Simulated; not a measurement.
# Preparing ZnO (P6_3mc) as a host crystal, part 3 of 3

Aim: the runs on the perfect crystal ZnO (P6_3mc) that a defect calculation needs first.

Plane-wave PAW DFT, r2SCAN; relaxation of the host's cell and atoms (the session's first sound run).

So far: The structure; Host cell relaxation; Primitive cell on a dense mesh; Self-consistent run; Defect free supercell relaxed from its symmetric sites.

## Step 6: Defect free supercell relaxed from displaced atoms

This step: plane-wave PAW DFT, r2SCAN; relaxation of the defect-free supercell from random displacements, a test of the host's stability.

pristine.rattled/input.yaml

```yaml
crystal:
  lattice:
    - [9.7046480547, 5.6029810511, 0.0]
    - [-9.7046479546, 5.6029812246, 0.0]
    - [0.0, 0.0, 10.425211783]
  atoms:
    - { symbol: Zn, position: [0.0, 0.1666666666, 0.2491091074] }
    - { symbol: Zn, position: [0.1666666666, 0.0, 0.2491091074] }
    - { symbol: Zn, position: [0.3333333334, 0.3333333333, 0.2491091074] }
    - { symbol: Zn, position: [0.0, 0.3333333334, 0.4991091074] }
    - { symbol: Zn, position: [0.1666666666, 0.1666666667, 0.4991091074] }
    - { symbol: Zn, position: [0.3333333334, 0.0, 0.4991091074] }
    - { symbol: O, position: [0.0, 0.3333333334, 0.1888908926] }
    - { symbol: O, position: [0.1666666666, 0.1666666667, 0.1888908926] }
    - { symbol: O, position: [0.3333333334, 0.0, 0.1888908926] }
    - { symbol: O, position: [0.0, 0.1666666666, 0.4388908926] }
    - { symbol: O, position: [0.1666666666, 0.0, 0.4388908926] }
    - { symbol: O, position: [0.3333333334, 0.3333333333, 0.4388908926] }
    - { symbol: Zn, position: [0.0, 0.1666666666, 0.7491091074] }
    - { symbol: Zn, position: [0.1666666666, 0.0, 0.7491091074] }
    - { symbol: Zn, position: [0.3333333334, 0.3333333333, 0.7491091074] }
    - { symbol: Zn, position: [0.0, 0.3333333334, 0.9991091074] }
    - { symbol: Zn, position: [0.1666666666, 0.1666666667, 0.9991091074] }
    - { symbol: Zn, position: [0.3333333334, 0.0, 0.9991091074] }
    - { symbol: O, position: [0.0, 0.3333333334, 0.6888908926] }
    - { symbol: O, position: [0.1666666666, 0.1666666667, 0.6888908926] }
    - { symbol: O, position: [0.3333333334, 0.0, 0.6888908926] }
    - { symbol: O, position: [0.0, 0.1666666666, 0.9388908926] }
    - { symbol: O, position: [0.1666666666, 0.0, 0.9388908926] }
    - { symbol: O, position: [0.3333333334, 0.3333333333, 0.9388908926] }
    - { symbol: Zn, position: [0.0, 0.6666666666, 0.2491091074] }
    - { symbol: Zn, position: [0.1666666666, 0.5, 0.2491091074] }
    - { symbol: Zn, position: [0.3333333334, 0.8333333333, 0.2491091074] }
    - { symbol: Zn, position: [0.0, 0.8333333333, 0.4991091074] }
    - { symbol: Zn, position: [0.1666666666, 0.6666666667, 0.4991091074] }
    - { symbol: Zn, position: [0.3333333334, 0.5, 0.4991091074] }
[... 60 atom lines left out ...]
    - { symbol: O, position: [0.5, 0.8333333333, 0.6888908926] }
    - { symbol: O, position: [0.6666666666, 0.6666666667, 0.6888908926] }
    - { symbol: O, position: [0.8333333333, 0.5, 0.6888908926] }
    - { symbol: O, position: [0.5, 0.6666666666, 0.9388908926] }
    - { symbol: O, position: [0.6666666666, 0.5, 0.9388908926] }
    - { symbol: O, position: [0.8333333333, 0.8333333333, 0.9388908926] }
basis:
  ecutwfc: 500
  xc_grid: 2
hamiltonian:
  xc: r2scan
kpoints:
  mp_grid: { grid: [1, 1, 1] }
scf:
  occupations: { method: fermi_dirac, width: 0.01 }
  max_iter: 80
output:
  forces: true
relax:
  f_tol: 0.01
  max_steps: 120
  random_displacement: { amplitude: 0.08, seed: 6622 }
checkpoint:
  write: "../pristine.rattled.run"
  compress: false
  write_wavefunctions: false
  write_every: 100000
```

Launch:

```
> dft run input.yaml --threads 4 --pin off --max-ram 14131MiB --backend cpu --events-out ev --progress --plain --runs-dir out
```

Numbers of over 12 decimals in the logs are rounded to 6 here.

The program printed:

```text
[...]
Crystal: 96 atoms, lattice volume = 1133.741 Å³
Basis set: ecut = 500 eV, 28701 PW (Γ), exchange–correlation on 180×180×160 points (8 copies of the dense FFT grid, shifted against one another)
Bands: 528, of which v1, the nominal top of the filled ones, is band 432 counted from 1 (431 counted from 0)
Symmetry: 1 space group operations
k-points: 1
[...]
SCF iter   1: F=—  HF=-186951.552011 eV  |F-HF|=—  |Δ(HF+E_count)|=         —  Δρ=2.08e-2  dr2=2.48e0  dr2_τ=2.53e0  ethr=1.77e-3  ⟨swp⟩=5.0  Hψ=1814  notcnv=0  defer=47
[...]
SCF iter   9: F=-186952.017965 eV  HF=-186952.017966 eV  |F-HF|=3.22e-7  |Δ(HF+E_count)|=   3.14e-8  Δρ=8.57e-6  dr2=9.51e-7  dr2_τ=4.81e-8  ethr=2.89e-10  ⟨swp⟩=4.0  Hψ=1752  notcnv=0
SCF 1 converged in 9 iterations: F = -186952.017965 eV  dr2 = 9.51e-7
[...]
relax step   1: F+E_penalty+E_count = -186952.01796519 eV  Δ(F+E_penalty+E_count) = +0.000e0 eV  max|allowed force component| = 2.383e0 eV/Å  Δτ_max = 0.0000 Å  (9 SCF iters, dr2 threshold 2.50e-6 eV, accepted)
[...]
relax step   2: F+E_penalty+E_count = -186954.30472994 eV  Δ(F+E_penalty+E_count) = -2.287e0 eV  max|allowed force component| = 1.386e0 eV/Å  Δτ_max = 0.0521 Å  (7 SCF iters, dr2 threshold 1.00e-4 eV, accepted)
relax step   3: F+E_penalty+E_count = -186955.85895841 eV  Δ(F+E_penalty+E_count) = -1.554e0 eV  max|allowed force component| = 2.649e-2 eV/Å  Δτ_max = 0.0823 Å  (8 SCF iters, dr2 threshold 1.00e-4 eV, accepted)
relax step   4: F+E_penalty+E_count = -186955.85896097 eV  Δ(F+E_penalty+E_count) = -2.559e-6 eV  max|allowed force component| = 2.633e-2 eV/Å  Δτ_max = 0.0000 Å  (4 SCF iters, accepted)
SCF iter   1: F=—  HF=-186955.857593 eV  |F-HF|=—  |Δ(HF+E_count)|=         —  Δρ=8.60e-4  dr2=3.67e-3  dr2_τ=1.63e-2  ethr=4.94e-6  ⟨swp⟩=3.0  Hψ=1033  notcnv=0  defer=59
[...]
SCF iter   7: F=-186955.860157 eV  HF=-186955.860157 eV  |F-HF|=3.76e-8  |Δ(HF+E_count)|=   7.97e-9  Δρ=2.61e-6  dr2=7.13e-8  dr2_τ=7.14e-9  ethr=1.16e-11  ⟨swp⟩=4.0  Hψ=1752  notcnv=0
SCF 5 converged in 7 iterations: F = -186955.860157 eV  dr2 = 7.13e-8
relax step   5: F+E_penalty+E_count = -186955.86015700 eV  Δ(F+E_penalty+E_count) = -1.196e-3 eV  max|allowed force component| = 5.416e-4 eV/Å  Δτ_max = 0.0060 Å  (7 SCF iters, accepted)
[...]
SCF iter   2: F=-186955.860157 eV  HF=-186955.860157 eV  |F-HF|=6.11e-10  |Δ(HF+E_count)|=   4.69e-9  Δρ=1.16e-6  dr2=1.98e-8  dr2_τ=1.21e-9  ethr=8.25e-12  ⟨swp⟩=4.0  Hψ=1772  notcnv=0
SCF 6 converged in 2 iterations: F = -186955.860157 eV  dr2 = 1.98e-8
SCF converged after 2 iterations
Free energy (F): -186955.860157 eV
[...]
Internal energy: -186955.860157 eV  (E = F + TS)
E sigma→0 (E₀):  -186955.860157 eV
Fermi energy:    7.599965 eV
[...]
--- Forces (eV/Å), atoms counted from 1 ---
  atom   1  Zn    -0.00011613    -0.00042346    -0.00309196
  atom   2  Zn     0.00011930     0.00029370    -0.00327648
  atom   3  Zn    -0.00039225    -0.00003124    -0.00345302
  atom   4  Zn    -0.00019577    -0.00011571    -0.00364244
  atom   5  Zn    -0.00045706    -0.00023760    -0.00344124
  atom   6  Zn    -0.00007192     0.00004249    -0.00318454
  atom   7  O     -0.00005011    -0.00008386    -0.00313781
  atom   8  O     -0.00011097     0.00014154    -0.00309914
  atom   9  O     -0.00008311    -0.00001350    -0.00293425
  atom  10  O     -0.00019232     0.00001686    -0.00333764
  atom  11  O     -0.00026947     0.00016459    -0.00309376
  atom  12  O     -0.00018876     0.00015187    -0.00304588
  atom  13  Zn    -0.00013675     0.00023167    -0.00342486
  atom  14  Zn    -0.00001768     0.00032553    -0.00317267
  atom  15  Zn    -0.00005178    -0.00000663    -0.00318564
  atom  16  Zn     0.00018717     0.00002644    -0.00318870
  atom  17  Zn     0.00008421    -0.00009907    -0.00333902
  atom  18  Zn     0.00021175    -0.00001788    -0.00341807
  atom  19  O      0.00014730     0.00006811    -0.00357376
  atom  20  O      0.00009066     0.00011717    -0.00355998
  atom  21  O      0.00002569     0.00032776    -0.00326875
  atom  22  O     -0.00000783     0.00002719    -0.00353147
  atom  23  O      0.00008902     0.00003451    -0.00339799
  atom  24  O     -0.00001238    -0.00008994    -0.00334701
  atom  25  Zn    -0.00013253    -0.00012544    -0.00327081
  atom  26  Zn     0.00006756     0.00016743    -0.00354225
  atom  27  Zn    -0.00010711    -0.00007249    -0.00315952
  atom  28  Zn    -0.00013171    -0.00005520    -0.00331399
  atom  29  Zn    -0.00010538    -0.00027023    -0.00339784
  atom  30  Zn    -0.00010944     0.00018700    -0.00308258
  atom  31  O      0.00006878     0.00006211    -0.00305294
  atom  32  O      0.00003275    -0.00014547    -0.00293761
  atom  33  O     -0.00010838     0.00020115    -0.00361688
  atom  34  O     -0.00001159    -0.00020130    -0.00312234
  atom  35  O      0.00034570     0.00016018    -0.00318126
  atom  36  O     -0.00016378     0.00003485    -0.00314382
  atom  37  Zn     0.00030945     0.00030339    -0.00338044
  atom  38  Zn    -0.00018930    -0.00006238    -0.00347065
  atom  39  Zn     0.00017120    -0.00019580    -0.00341821
  atom  40  Zn     0.00021135    -0.00011085    -0.00307767
[...]
atom  85  Zn     0.00026521     0.00039097    -0.00387968
  atom  86  Zn    -0.00004112     0.00041368    -0.00334419
  atom  87  Zn     0.00023345     0.00010222    -0.00355382
  atom  88  Zn     0.00003218    -0.00003620    -0.00332485
  atom  89  Zn     0.00033611    -0.00026649    -0.00319298
  atom  90  Zn     0.00029347    -0.00002894    -0.00361066
  atom  91  O     -0.00030204     0.00014526    -0.00342115
  atom  92  O      0.00013302     0.00013545    -0.00341287
  atom  93  O      0.00011256     0.00008495    -0.00316397
  atom  94  O      0.00016030    -0.00006929    -0.00374093
  atom  95  O     -0.00011258    -0.00038945    -0.00328385
  atom  96  O      0.00012277    -0.00013024    -0.00328423
  max |Σ_I F_I| component: 3.21e-1 eV/Å
--- Relaxed structure (5 steps of the walk, 5 accepted, 0 SCFs on fresh bases) ---
  F+E_penalty+E_count = -186955.86015700 eV   max|allowed force component| = 5.416e-4 eV/Å
  atoms:
    - { symbol: Zn, position: [0.000219, 0.166873, 0.249280] }
    - { symbol: Zn, position: [0.166847, 0.000173, 0.249273] }
    - { symbol: Zn, position: [0.333537, 0.333510, 0.249280] }
    - { symbol: Zn, position: [0.000197, 0.333513, 0.499297] }
    - { symbol: Zn, position: [0.166874, 0.166840, 0.499286] }
    - { symbol: Zn, position: [0.333534, 0.000181, 0.499266] }
    - { symbol: O, position: [0.000197, 0.333525, 0.189114] }
    - { symbol: O, position: [0.166868, 0.166850, 0.189113] }
    - { symbol: O, position: [0.333528, 0.000191, 0.189119] }
    - { symbol: O, position: [0.000215, 0.166859, 0.439123] }
    - { symbol: O, position: [0.166857, 0.000169, 0.439114] }
    - { symbol: O, position: [0.333532, 0.333507, 0.439118] }
    - { symbol: Zn, position: [0.000181, 0.166849, 0.749291] }
    - { symbol: Zn, position: [0.166832, 0.000167, 0.749273] }
    - { symbol: Zn, position: [0.333509, 0.333516, 0.749280] }
    - { symbol: Zn, position: [0.000188, 0.333539, 0.999274] }
    - { symbol: Zn, position: [0.166864, 0.166867, 0.999275] }
    - { symbol: Zn, position: [0.333519, 0.000203, 0.999282] }
    - { symbol: O, position: [0.000173, 0.333516, 0.689137] }
    - { symbol: O, position: [0.166845, 0.166845, 0.689126] }
    - { symbol: O, position: [0.333501, 0.000174, 0.689109] }
    - { symbol: O, position: [0.000195, 0.166870, 0.939131] }
    - { symbol: O, position: [0.166853, 0.000195, 0.939115] }
    - { symbol: O, position: [0.333531, 0.333536, 0.939120] }
    - { symbol: Zn, position: [0.000204, 0.666860, 0.249274] }
    - { symbol: Zn, position: [0.166851, 0.500192, 0.249288] }
    - { symbol: Zn, position: [0.333538, 0.833528, 0.249275] }
    - { symbol: Zn, position: [0.000184, 0.833509, 0.499279] }
    - { symbol: Zn, position: [0.166870, 0.666862, 0.499286] }
    - { symbol: Zn, position: [0.333514, 0.500168, 0.499269] }
    - { symbol: O, position: [0.000180, 0.833514, 0.189110] }
    - { symbol: O, position: [0.166870, 0.666864, 0.189110] }
    - { symbol: O, position: [0.333514, 0.500173, 0.189139] }
    - { symbol: O, position: [0.000201, 0.666854, 0.439114] }
    - { symbol: O, position: [0.166850, 0.500185, 0.439125] }
    - { symbol: O, position: [0.333540, 0.833516, 0.439116] }
    - { symbol: Zn, position: [0.000164, 0.666842, 0.749277] }
    - { symbol: Zn, position: [0.166846, 0.500188, 0.749280] }
    - { symbol: Zn, position: [0.333518, 0.833522, 0.749282] }
    - { symbol: Zn, position: [0.000182, 0.833531, 0.999270] }
    - { symbol: Zn, position: [0.166865, 0.666875, 0.999270] }
    - { symbol: Zn, position: [0.333509, 0.500186, 0.999304] }
    - { symbol: O, position: [0.000161, 0.833508, 0.689121] }
    - { symbol: O, position: [0.166844, 0.666857, 0.689126] }
    - { symbol: O, position: [0.333504, 0.500177, 0.689113] }
    - { symbol: O, position: [0.000190, 0.666865, 0.939117] }
    - { symbol: O, position: [0.166860, 0.500203, 0.939118] }
    - { symbol: O, position: [0.333534, 0.833543, 0.939121] }
    - { symbol: Zn, position: [0.500198, 0.166862, 0.249278] }
    - { symbol: Zn, position: [0.666864, 0.000191, 0.249311] }
    - { symbol: Zn, position: [0.833523, 0.333508, 0.249277] }
    - { symbol: Zn, position: [0.500202, 0.333517, 0.499286] }
    - { symbol: Zn, position: [0.666866, 0.166854, 0.499296] }
    - { symbol: Zn, position: [0.833548, 0.000195, 0.499277] }
    - { symbol: O, position: [0.500206, 0.333528, 0.189109] }
    - { symbol: O, position: [0.666856, 0.166845, 0.189123] }
    - { symbol: O, position: [0.833536, 0.000200, 0.189148] }
    - { symbol: O, position: [0.500205, 0.166853, 0.439116] }
    - { symbol: O, position: [0.666865, 0.000182, 0.439148] }
    - { symbol: O, position: [0.833533, 0.333510, 0.439119] }
    - { symbol: Zn, position: [0.500160, 0.166834, 0.749284] }
    - { symbol: Zn, position: [0.666852, 0.000177, 0.749284] }
    - { symbol: Zn, position: [0.833500, 0.333512, 0.749293] }
    - { symbol: Zn, position: [0.500206, 0.333545, 0.999269] }
    - { symbol: Zn, position: [0.666850, 0.166858, 0.999280] }
    - { symbol: Zn, position: [0.833531, 0.000214, 0.999310] }
    - { symbol: O, position: [0.500172, 0.333507, 0.689124] }
    - { symbol: O, position: [0.666836, 0.166841, 0.689136] }
    - { symbol: O, position: [0.833522, 0.000191, 0.689118] }
    - { symbol: O, position: [0.500189, 0.166865, 0.939121] }
    - { symbol: O, position: [0.666867, 0.000200, 0.939126] }
    - { symbol: O, position: [0.833515, 0.333534, 0.939130] }
    - { symbol: Zn, position: [0.500185, 0.666846, 0.249278] }
    - { symbol: Zn, position: [0.666865, 0.500193, 0.249281] }
    - { symbol: Zn, position: [0.833513, 0.833513, 0.249284] }
    - { symbol: Zn, position: [0.500198, 0.833503, 0.499294] }
    - { symbol: Zn, position: [0.666849, 0.666844, 0.499295] }
    - { symbol: Zn, position: [0.833534, 0.500180, 0.499267] }
    - { symbol: O, position: [0.500206, 0.833527, 0.189128] }
    - { symbol: O, position: [0.666853, 0.666850, 0.189113] }
    - { symbol: O, position: [0.833532, 0.500186, 0.189131] }
    - { symbol: O, position: [0.500183, 0.666837, 0.439119] }
    - { symbol: O, position: [0.666863, 0.500185, 0.439120] }
    - { symbol: O, position: [0.833514, 0.833508, 0.439123] }
    - { symbol: Zn, position: [0.500157, 0.666832, 0.749304] }
    - { symbol: Zn, position: [0.666841, 0.500175, 0.749276] }
    - { symbol: Zn, position: [0.833498, 0.833517, 0.749286] }
    - { symbol: Zn, position: [0.500197, 0.833539, 0.999288] }
    - { symbol: Zn, position: [0.666857, 0.666876, 0.999274] }
    - { symbol: Zn, position: [0.833526, 0.500206, 0.999293] }
    - { symbol: O, position: [0.500181, 0.833508, 0.689133] }
    - { symbol: O, position: [0.666831, 0.666844, 0.689134] }
    - { symbol: O, position: [0.833505, 0.500176, 0.689109] }
    - { symbol: O, position: [0.500175, 0.666858, 0.939141] }
    - { symbol: O, position: [0.666871, 0.500213, 0.939116] }
    - { symbol: O, position: [0.833521, 0.833546, 0.939124] }
```

Elapsed: 2 min, on 4 threads of Arm Neoverse V2, shared host; peak memory 2.5 GiB; 7.9 min of CPU time.

Relaxation path:

```
step  energy less that of the first step (eV)  largest force component (eV/Å)
   1                                   0.0000                          2.3831
   2                                  -2.2868                          1.3865
   3                                  -3.8410                          0.0265
   4                                  -3.8410                          0.0263
   5                                  -3.8422                          0.0005
```

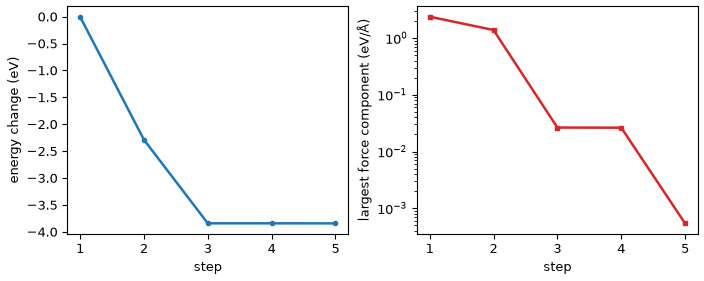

Energy and largest force along the relaxation.

The relaxation ends 40 meV an atom lower than the displaced start, with a largest force component of 5.4e-4 eV/Å.

## Step 7: Results

* primitive cell vectors, lengths: 3.235, 3.235, 5.213 Å
* supercell relaxed in its symmetry less the displaced and relaxed one: -0.001 eV
* energy an atom at the zone centre alone less that on the dense mesh: 0.006 eV

In words: Step 2: The cell grew by 0.3 % in volume. Step 6: The energy fell by 3.842 eV from the randomly displaced start; the atoms end within 0.005 Å of the sites as typed, once the mean shift is taken out. The displaced cell ends within 0.01 eV of the symmetric one relaxed in its symmetry, so no lower structure shows in this supercell. All at zero temperature.

[Logs are printed without paths, hosts, clocks, repeated set-up lines and the standing remarks that a program may print on its own settings, such as how far it seeks lower states.]

[Hosts, paths, dates, database ids (printed as entryN), source tags and the programs' standing remarks are cut or masked in the printed files.]

[Runs of the host that timed out are not shown.]

[For some hosts the program warned that the k-mesh of the response run may be too coarse for force constants and the static dielectric constant; such warnings are not always shown.]

[The program warned that the k-mesh of a response run behind this text may be too coarse: force constants, and the static dielectric constant and all else formed from them, are not shown converged.]
